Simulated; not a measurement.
# AlBH2 (triplet): correlated methods under varied settings at distance Al2–H4 = 5.331 Å

What do other methods, bases and active spaces give for AlBH2 (triplet) at this geometry, and how long do they take?

Method: the settings change from run to run; program: unnamed code, Gaussian basis.

## 1. The geometry

The geometry derives from a PBE0/def2-TZVP stationary point (not a proven minimum). One bond is set to the value named and the two fragments are kept rigid.

4 atoms, charge 0, spin multiplicity 3.

Atoms are counted from 1 here; the program's logs count them from 0.

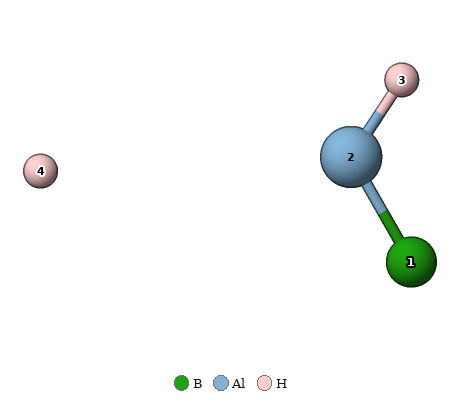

The geometry (boron green, aluminium light blue, hydrogen pink); atoms are numbered from 1 in the order of the file.

Geometry (Å):

```xyz
4
AlBH2
B     0.0000   -0.0845    1.5942
Al    0.0000   -0.0845   -0.4851
H     0.0000   -1.4958   -1.2056
H     0.0000    4.6636   -2.9090
```

## 2. CASSCF(4,3)/STO-3G

Contents of in.yaml:

```yaml
crystal:
  periodic: [false, false, false]
  atoms:
    - {symbol: B, position_ang: [0.000000, -0.084485, 1.594250]}
    - {symbol: Al, position_ang: [0.000000, -0.084485, -0.485078]}
    - {symbol: H, position_ang: [0.000000, -1.495812, -1.205585]}
    - {symbol: H, position_ang: [0.000000, 4.663564, -2.909040]}
basis:
  gaussian: {orbitals: STO-3G}
magnetization: {spin_polarized: false, initial_magnetization: 2}
correlation: {active_space: {window: {electrons: 4, orbitals: 3}}}
accuracy: high
scf: {lower_state_search: off}
```

Started as:

```sh
$ dft run in.yaml --threads 1 --pin off --events-out ev --progress --plain --max-ram 2393MiB
```

Output:

```text
Functional definition: HF
  name "HF"
  cite "Fock, Z. Phys. 61, 126 (1930) doi:10.1007/BF01340294"
  parent pbe
  exchange = exact_x
  correlation = 0
these checks for a lower state are left out or cut short: stability, starts, cluster_reference, orbital_swaps, neighbouring_geometries, increment
258 factors; integrals over basis functions are off by at most 7.8e-9 eV
mean field evaluation 1: about -7178.0062 eV, gradient 9.3e0 eV
mean field evaluation 2: about -7178.0114 eV, gradient 9.3e0 eV
mean field evaluation 4: about -7187.3747 eV, gradient 5.2e0 eV
mean field evaluation 8: about -7187.6783 eV, gradient 8.2e-1 eV
mean field evaluation 16: about -7187.7368 eV, gradient 2.2e-5 eV
mean field -7187.73679050 eV, -264.1444550280 hartree, gradient 6.9e-8 eV, S^2 2.000000; 0 other end points of the search recorded, 0 dependent functions left out
reference -7187.73679050 eV, -264.1444550280 hartree; 11, 9 occupied and 5, 7 virtual orbitals, 258 factors
state -7187.73679050 eV, -264.1444550280 hartree
Total energy: -7187.73679050 eV, -264.1444550280 hartree
Checks for a lower state left out: stability, starts, cluster_reference, orbital_swaps, neighbouring_geometries, increment
```

Run time: 0.09 s. Hardware: 1 thread of Arm Neoverse V1, shared host.

From the report: 9 determinants; active occupations 2.00, 1.00, 1.00. With so small a space the active step adds no correlation: the energy is the mean field's.

## 3. BCCD on UHF/def2-SVP

Contents of in.yaml:

```yaml
crystal:
  periodic: [false, false, false]
  atoms:
    - {symbol: B, position_ang: [0.000000, -0.084485, 1.594250]}
    - {symbol: Al, position_ang: [0.000000, -0.084485, -0.485078]}
    - {symbol: H, position_ang: [0.000000, -1.495812, -1.205585]}
    - {symbol: H, position_ang: [0.000000, 4.663564, -2.909040]}
basis:
  gaussian: {orbitals: def2-SVP}
magnetization: {spin_polarized: true, initial_magnetization: 2}
correlation: {method: bccd, electrons: outside_noble_gas}
accuracy: high
output: {forces: true}
```

The command is unchanged.

Output, shortened:

```text
Functional definition: HF
  name "HF"
  cite "Fock, Z. Phys. 61, 126 (1930) doi:10.1007/BF01340294"
  parent pbe
[...]
785 factors; integrals over basis functions are off by at most 3.6e-9 eV
[...]
mean field -7276.86128899 eV, -267.4197199365 hartree, gradient 2.9e-8 eV, S^2 2.921759; 29 other end points of the search recorded, 0 dependent functions left out
determinant -7276.86128899 eV, -267.4197199365 hartree, with singles and doubles -7279.95909167 eV, -267.5335620855 hartree
determinant -7276.82611257 eV, -267.4184272269 hartree, with singles and doubles -7279.84890732 eV, -267.5295128851 hartree
determinant -7276.54752151 eV, -267.4081891943 hartree, with singles and doubles -7279.73495016 eV, -267.5253250369 hartree
determinant -7276.52181678 eV, -267.4072445630 hartree, with singles and doubles -7279.77353368 eV, -267.5267429548 hartree
[...]
6 core orbitals not correlated: weight in the atoms' cores, before any rotation towards them, 1.000 or more for the frozen orbitals, at most 0.000 for the correlated occupied ones
reference -7276.86128899 eV, -267.4197199365 hartree; 5, 3 occupied and 31, 33 virtual orbitals, 785 factors
second order -2.20109929 eV of doubles, -0.00000000 eV of singles
cycle   1  -3.15090981 eV  change   -2.5e-2 eV  update   3.5e-2
[...]
cycle  49  -3.12101708 eV  change   5.0e-11 eV  update  2.7e-10
[...]
Total energy: -7279.98230607 eV, -267.5344151989 hartree
Atom 0 at     0.000000    -0.084485     1.594250 Å, force     0.000000     0.023979     0.232104 eV/Å
Atom 1 at     0.000000    -0.084485    -0.485078 Å, force    -0.000000     0.109502    -0.130340 eV/Å
Atom 2 at     0.000000    -1.495812    -1.205585 Å, force     0.000000    -0.131961    -0.102576 eV/Å
Atom 3 at     0.000000     4.663564    -2.909040 Å, force     0.000000    -0.001520     0.000812 eV/Å
Dipole moment:    -0.000000     0.166694    -0.253484 e Å
```

Run time: 27 s. Hardware: 1 thread of Arm Neoverse V1, shared host.

From the report: ⟨S²⟩ of the determinant 2.922 (pure triplet: 2.00); correlation -3.1210 eV; largest double amplitude 0.11. The determinant is far from a pure spin state, so its energy mixes those of several spin states (harmless only where they are near-degenerate, as at dissociation).

## 4. MRCISD+Q(relaxed)(2,4)/6-31G

Contents of in.yaml:

```yaml
crystal:
  periodic: [false, false, false]
  atoms:
    - {symbol: B, position_ang: [0.000000, -0.084485, 1.594250]}
    - {symbol: Al, position_ang: [0.000000, -0.084485, -0.485078]}
    - {symbol: H, position_ang: [0.000000, -1.495812, -1.205585]}
    - {symbol: H, position_ang: [0.000000, 4.663564, -2.909040]}
basis:
  gaussian: {orbitals: 6-31G, fitting: {mean_field: def2-universal-jkfit}, point_charges: [{charge: -0.50, position_ang: [4.442, 0.726, 0.873]}]}
magnetization: {spin_polarized: false, initial_magnetization: 2}
correlation: {method: fic_mrcisd_q_relaxed, electrons: outside_noble_gas, active_space: {window: {electrons: 2, orbitals: 4}}}
```

Same command.

Output, shortened:

```text
Functional definition: HF
  name "HF"
  cite "Fock, Z. Phys. 61, 126 (1930) doi:10.1007/BF01340294"
  parent pbe
[...]
239 factors; integrals over basis functions are off by at most 2.1e-1 eV
[...]
mean field -7277.68068639 eV, -267.4498322356 hartree, gradient 7.0e-6 eV, S^2 2.000000; 11 other end points of the search recorded, 0 dependent functions left out
reference -7277.68068639 eV, -267.4498322356 hartree; 11, 9 occupied and 15, 17 virtual orbitals, 239 factors
state -7277.68071504 eV, -267.4498332887 hartree
contracted CI cycle   1: correlation -0.00000000 eV, -0.0000000000 hartree, residual 8.73e0 eV
contracted CI cycle   2: correlation -2.27366113 eV, -0.0835555056 hartree, residual 2.79e0 eV
contracted CI cycle   3: correlation -2.58580032 eV, -0.0950264089 hartree, residual 1.36e0 eV
contracted CI cycle   4: correlation -2.67183667 eV, -0.0981881868 hartree, residual 7.18e-1 eV
[...]
contracted CI cycle   9: correlation -2.70658604 eV, -0.0994652025 hartree, residual 2.72e-2 eV
contracted CI cycle  10: correlation -2.70662494 eV, -0.0994666319 hartree, residual 1.57e-2 eV
contracted CI cycle  11: correlation -2.70663700 eV, -0.0994670749 hartree, residual 8.58e-3 eV
contracted CI cycle  12: correlation -2.70664065 eV, -0.0994672092 hartree, residual 5.11e-3 eV
contracted CI cycle  13: correlation -2.70664202 eV, -0.0994672594 hartree, residual 3.16e-3 eV
contracted CI cycle  14: correlation -2.70664263 eV, -0.0994672819 hartree, residual 2.26e-3 eV
contracted CI cycle  15: correlation -2.70664291 eV, -0.0994672924 hartree, residual 1.39e-3 eV
contracted CI cycle  16: correlation -2.70664300 eV, -0.0994672957 hartree, residual 7.13e-4 eV
contracted CI cycle  17: correlation -2.70664302 eV, -0.0994672965 hartree, residual 3.41e-4 eV
state -7277.68071504 eV, -267.4498332887 hartree; corrected -7280.81119767 eV, -267.5648764032 hartree
WARN: 2 active orbitals are nearly empty or full. The corrections depend on them more than the energy does, and are more stable in an active space without them
Total energy: -7280.81119767 eV, -267.5648764032 hartree
```

It took 1.5 s on 1 thread of Arm Neoverse V1, shared host.

From the report: 16 determinants; active occupations 1.00, 1.00, 0.00, 0.00. The report marks this result as in doubt.

## 5. CCSDT on UHF/STO-3G

Contents of in.yaml:

```yaml
crystal:
  periodic: [false, false, false]
  atoms:
    - {symbol: B, position_ang: [0.000000, -0.084485, 1.594250]}
    - {symbol: Al, position_ang: [0.000000, -0.084485, -0.485078]}
    - {symbol: H, position_ang: [0.000000, -1.495812, -1.205585]}
    - {symbol: H, position_ang: [0.000000, 4.663564, -2.909040]}
basis:
  gaussian: {orbitals: STO-3G}
magnetization: {spin_polarized: true, initial_magnetization: 2}
correlation: {method: ccsdt, electrons: outside_noble_gas, diis_vectors: 12}
accuracy: high
output: {forces: true}
```

Launched as before.

Output, shortened:

```text
Functional definition: HF
  name "HF"
  cite "Fock, Z. Phys. 61, 126 (1930) doi:10.1007/BF01340294"
  parent pbe
[...]
258 factors; integrals over basis functions are off by at most 7.8e-9 eV
[...]
mean field -7188.85963053 eV, -264.1857186379 hartree, gradient 2.7e-8 eV, S^2 2.870729; 24 other end points of the search recorded, 0 dependent functions left out
determinant -7188.85963053 eV, -264.1857186379 hartree, with singles and doubles -7190.49432695 eV, -264.2457926232 hartree
determinant -7188.66930218 eV, -264.1787242002 hartree, with singles and doubles -7190.19449229 eV, -264.2347739027 hartree
determinant -7188.64230691 eV, -264.1777321421 hartree, with singles and doubles -7190.38902575 eV, -264.2419228757 hartree
determinant -7188.53570258 eV, -264.1738145053 hartree, with singles and doubles -7190.42000649 eV, -264.2430613968 hartree
[...]
6 core orbitals not correlated: weight in the atoms' cores, before any rotation towards them, 0.999 or more for the frozen orbitals, at most 0.000 for the correlated occupied ones
reference -7188.52864876 eV, -264.1735552822 hartree; 5, 3 occupied and 5, 7 virtual orbitals, 258 factors
second order -0.95195652 eV of doubles, -0.00000000 eV of singles
cycle   1  -1.32648161 eV  change   -3.7e-1 eV  update   7.6e-2
[...]
cycle  52  -2.18209865 eV  change  -4.1e-10 eV  update  3.5e-10
[...]
Total energy: -7190.71074741 eV, -264.2537459284 hartree
Atom 0 at     0.000000    -0.084485     1.594250 Å, force    -0.000000     0.049075    -0.186104 eV/Å
Atom 1 at     0.000000    -0.084485    -0.485078 Å, force    -0.000000    -0.860055    -0.155621 eV/Å
Atom 2 at     0.000000    -1.495812    -1.205585 Å, force     0.000000     0.810988     0.341721 eV/Å
Atom 3 at     0.000000     4.663564    -2.909040 Å, force    -0.000000    -0.000008     0.000004 eV/Å
Dipole moment:    -0.000000     0.246460    -0.242745 e Å
```

Wall time 3.2 s (1 thread of Arm Neoverse V1, shared host).

From the report: ⟨S²⟩ of the determinant 2.564 (pure triplet: 2.00); correlation -2.1821 eV; T1 0.109; largest double amplitude 0.34. The determinant is far from a pure spin state, so its energy mixes those of several spin states (harmless only where they are near-degenerate, as at dissociation).

## 6. CCSD(T) on UHF/cc-pVDZ

Changes to in.yaml since step 5:

```diff
@@ -8,6 +8,5 @@
 basis:
-  gaussian: {orbitals: STO-3G}
+  gaussian: {orbitals: cc-pVDZ}
 magnetization: {spin_polarized: true, initial_magnetization: 2}
-correlation: {method: ccsdt, electrons: outside_noble_gas, diis_vectors: 12}
-accuracy: high
+correlation: {method: ccsd_t, electrons: valence, diis_vectors: 12}
 output: {forces: true}
```

Launched as before.

Output, shortened:

```text
Functional definition: HF
  name "HF"
  cite "Fock, Z. Phys. 61, 126 (1930) doi:10.1007/BF01340294"
  parent pbe
[...]
400 factors; integrals over basis functions are off by at most 9.7e-4 eV
[...]
mean field -7279.70161817 eV, -267.5241001089 hartree, gradient 3.4e-6 eV, S^2 2.909992; 32 other end points of the search recorded, 0 dependent functions left out
determinant -7279.70161817 eV, -267.5241001089 hartree, with singles and doubles -7282.91334314 eV, -267.6421288243 hartree
determinant -7279.63518191 eV, -267.5216586212 hartree, with singles and doubles -7282.75432986 eV, -267.6362851942 hartree
determinant -7279.39168862 eV, -267.5127104080 hartree, with singles and doubles -7282.73546339 eV, -267.6355918642 hartree
determinant -7279.37128883 eV, -267.5119607293 hartree, with singles and doubles -7282.69587562 eV, -267.6341370406 hartree
[...]
6 core orbitals not correlated: weight in the atoms' cores, before any rotation towards them, 1.000 or more for the frozen orbitals, at most 0.000 for the correlated occupied ones
reference -7279.70161817 eV, -267.5241001089 hartree; 5, 3 occupied and 31, 33 virtual orbitals, 400 factors
second order -2.24627196 eV of doubles, -0.00000000 eV of singles
cycle   1  -3.24440935 eV  change    1.7e-6 eV  update   5.5e-6
[...]
cycle  13  -3.24441155 eV  change   -8.6e-8 eV  update   9.5e-8
perturbative correction -0.14391068 eV, -0.0052886198 hartree
[...]
Total energy: -7283.08994040 eV, -267.6486186540 hartree
Atom 0 at     0.000000    -0.084485     1.594250 Å, force     0.000000     0.005850     0.597175 eV/Å
Atom 1 at     0.000000    -0.084485    -0.485078 Å, force     0.000000     0.307049    -0.430193 eV/Å
Atom 2 at     0.000000    -1.495812    -1.205585 Å, force     0.000000    -0.311644    -0.167645 eV/Å
Atom 3 at     0.000000     4.663564    -2.909040 Å, force     0.000000    -0.001255     0.000663 eV/Å
Dipole moment:     0.000000     0.168529    -0.247464 e Å
```

It took 15 s on 1 thread of Arm Neoverse V1, shared host.

From the report: ⟨S²⟩ of the determinant 2.910 (pure triplet: 2.00); correlation -3.3883 eV; T1 0.070; largest double amplitude 0.08. The determinant is far from a pure spin state, so its energy mixes those of several spin states (harmless only where they are near-degenerate, as at dissociation).

## 7. The runs in one table

 † marks a result that the program doubts.

| level | correlated | functions | energy (eV) | time |
| --- | --- | --- | --- | --- |
| CASSCF(4,3)/STO-3G |  | 16 | -7187.7368 | 0.09 s |
| BCCD on UHF/def2-SVP | outside noble gas | 42 | -7279.9823 | 27 s |
| MRCISD+Q(relaxed)(2,4)/6-31G (beside a point charge) † | outside noble gas | 26 | -7280.8112 | 1.5 s |
| CCSDT on UHF/STO-3G | outside noble gas | 16 | -7190.7107 | 3.2 s |
| CCSD(T) on UHF/cc-pVDZ | valence | 42 | -7283.0899 | 15 s |

## 8. Summary of results

```
quantity                       value
    runs                           5
quickest  CASSCF(4,3)/STO-3G, 0.09 s
 slowest  BCCD on UHF/def2-SVP, 27 s
```

What this shows: Total energies in different bases, with other cores or another treatment of relativity can't be set against each other. BCCD on UHF/def2-SVP took 300 times as long as CASSCF(4,3)/STO-3G; the jobs differ in more than the method.
